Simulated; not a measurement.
# Relaxation around an F vacancy in ScF₃

An F vacancy in ScF₃, a crystal with space group R3̄c: charge state −1, in a supercell of 63 atoms. The atoms were relaxed with PBEsol.

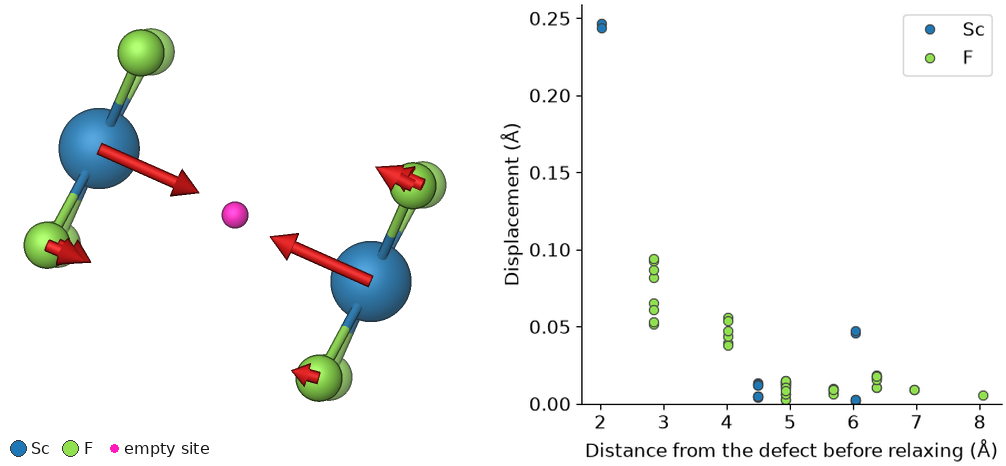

Left: the surroundings of the defect before relaxing, with arrows 6 times as long as the displacements. Right: how far each atom moves.

The nearest neighbours of the empty site are two Sc. Their distance from it shrinks from 2.01 to 1.77 Å on average. The largest displacement is 0.25 Å; beyond 5.7 Å, half the shortest distance between a defect and its periodic image, no atom moves by more than 0.05 Å.

The run (relaxation of atoms, PBEsol, Sc16F47, 63 atoms, charge -1, k-mesh 1×1×1, cutoff 420 eV) took 3.9 min on 4 threads of Arm Neoverse V1, shared host.
